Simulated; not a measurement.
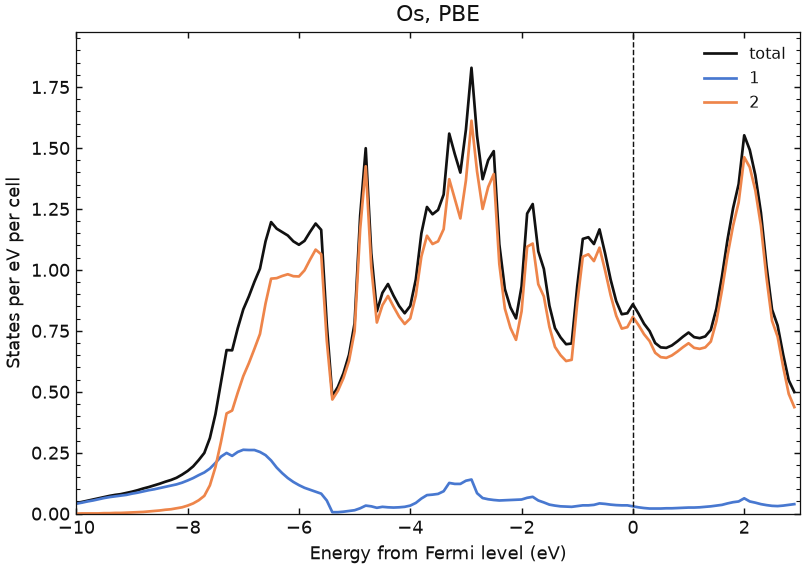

Density of states. Energies are counted from the Fermi level. The partial curves are projected on Löwdin-orthogonalised atomic shells.

Calculation on Os, space group Fm-3m (No. 225), 1 atom in the cell.

Level of theory: DFT PBE, scalar-relativistic, plane waves, PAW, no spin polarisation, 10×10×10 k mesh, 420 eV cutoff.

> The numbered curves are projections. Which is which? The candidates: Os 5d, Os 6s.

1 is Os 6s; 2 is Os 5d.

> What is the density of states at the Fermi level?

It is a metal. The density of states at the Fermi level is about 0.82 per eV and cell (mean within 0.25 eV).

The k mesh is coarse for this system. Spin-orbit coupling is left out, which matters for Os.

Cost: the PBE single point behind this took 2.2 s of wall time on one thread (processor not recorded). The program was a development build.
